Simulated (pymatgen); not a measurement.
# CdBr₂ seen with X-rays and with neutrons

CdBr₂, trigonal, space group R3̄m (No. 166), a = 3.950 Å and c = 18.670 Å. The two patterns below are simulations from the same structure, for Cu Kα radiation (1.5418 Å) and neutrons of 1 Å (without magnetic scattering). The axis Q = 4π sin θ/λ doesn’t depend on the wavelength, so lines of the same planes stand at the same place.

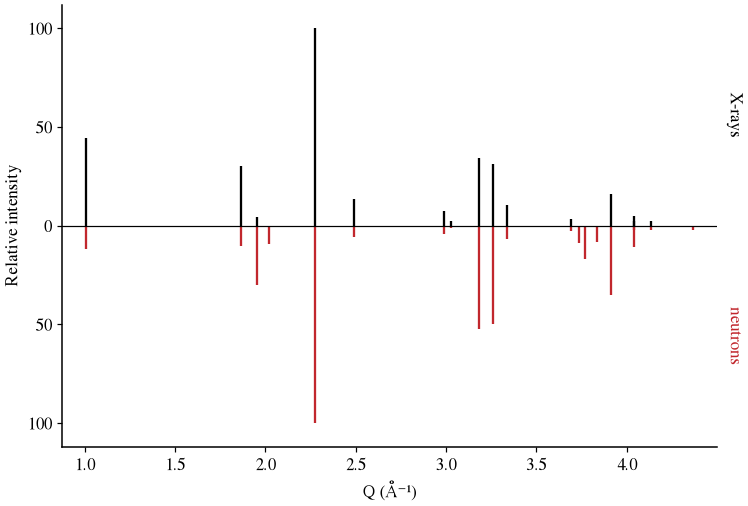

(104), at d = 2.759 Å, is the strongest line with both in the range shown. (012) goes from 5 % with X-rays to 30 % with neutrons. (003) goes from 44 % with X-rays to 12 % with neutrons. X-rays scatter from electrons, so Cd with 48 of them outweighs Br with 35, and the atoms' scattering falls off towards high Q. Neutrons scatter from nuclei, without such a fall-off, and with scattering lengths that have nothing to do with the number of electrons: 4.9 fm for Cd and 6.8 fm for Br. The X-ray pattern was computed with B factors of 0.9 to 1.5 Å², the neutron pattern with the atoms at rest. Both patterns are scaled to their strongest line in the range shown; lines under about 2 % are missing.

Measured cost of the runs behind these results (pymatgen, CdBr2), all on 1 thread of Arm Neoverse V1, shared host:

| run | wall time |
| --- | --- |
| X-ray powder pattern | 1.5 s |
| neutron powder pattern | 1.5 s |
